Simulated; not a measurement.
# Which axis? Three views of Mn₃SnN

Mn₃SnN (space group R3̄m, No. 166), with a = 5.365 Å and c = 6.806 Å. This is the relaxed structure, by PBEsol.

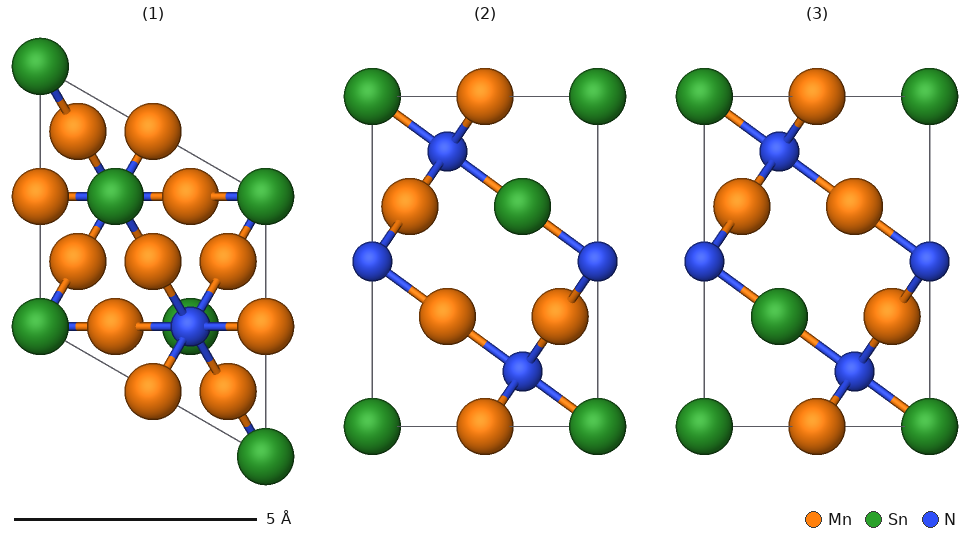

## Read from the plot

1. Which panel looks down c?

## Answers

1. Panel (1). Down c the outline of a hexagonal cell is a rhombus with angles of 60° and 120°, 5.36 Å on a side. The other two show rectangles of 4.65 by 6.81 Å, since a and b make an angle of 120° and so one of them is seen foreshortened.

Atoms that lie behind one another merge in such a view: the 32 balls drawn show at 14 places down a, 14 places down b and 17 places down c.

The run (cell relaxation, PBEsol, spin-polarised, Mn3SnN, 10 atoms, k-mesh 9×9×9, cutoff 420 eV) took 78 s on 4 threads of Intel Xeon Platinum 8375C at 2.90GHz (Ice Lake), shared host.
